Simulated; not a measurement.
# The crystal structure of CsHgBr₃

CsHgBr₃ in the tetragonal space group P4/mbm, a = 7.860 Å and c = 5.636 Å. Cell and atoms were relaxed with PBEsol.

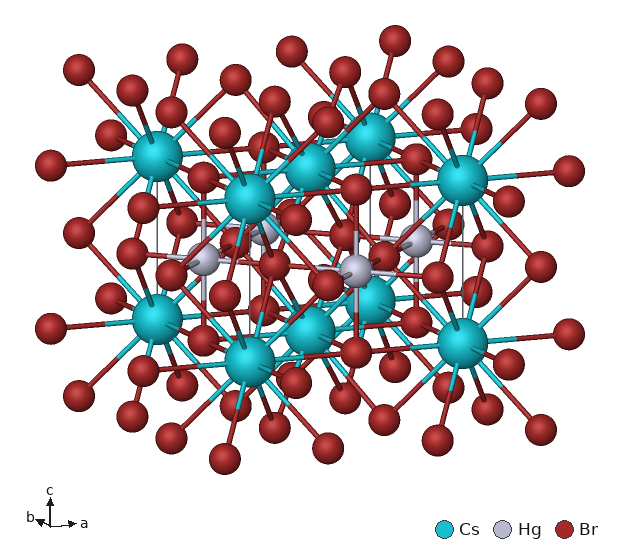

Atoms beyond the cell are drawn where they complete the neighbours of those inside.

**How many Br atoms surround each Cs, and how are they arranged?** Twelve Br, at the corners of a cuboctahedron, 3.93–3.96 Å away.

**By how many Br atoms is Hg surrounded, and in which shape?** Six Br, at the corners of a distorted octahedron, two at 2.59 Å and four at 2.82–2.97 Å.

**And seen from Br: to which atoms is it bound?** To four Cs and two Hg.

The run (cell relaxation, PBEsol, CsHgBr3, 10 atoms, k-mesh 6×6×6, cutoff 420 eV) took 71 s on 4 threads of Arm Neoverse V2, shared host.
